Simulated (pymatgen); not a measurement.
# KTiPSe₅ with part of its Ti replaced by Si

KTiPSe₅ (space group C2/m, No. 12), with a = 18.605 Å, b = 7.428 Å, c = 6.751 Å and β = 98.5° (computed by DFT). Kinematic patterns for Cu Kα radiation (1.5418 Å), with 5 %, 30 % and 40 % of the Ti atoms replaced at random by Si. Each pattern is scaled to its strongest line.

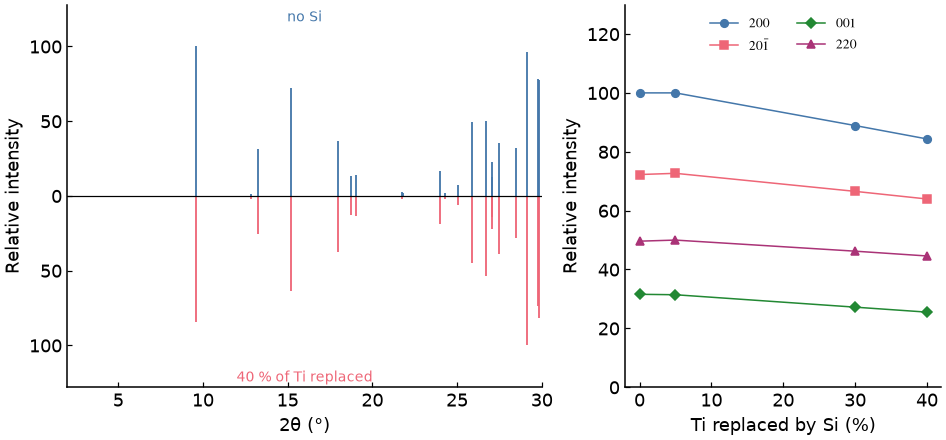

(200) at 9.61° changes most, from 100 % of the strongest line to 84 %. Si has 14 electrons, Ti 22, so the site scatters X-rays less strongly, and lines in which it adds to or cancels the other atoms grow or fade. The cell was kept fixed, so the lines stay where they are; in a real solid solution the lattice constants would change too and shift them. Whether KTiPSe₅ takes this structure at room conditions isn't tested here.

Measured cost of the runs behind these results (pymatgen, X-ray powder pattern, KTiPSe5): 4 runs, 1.9 s each, on 1 thread of Arm Neoverse V1, shared host.
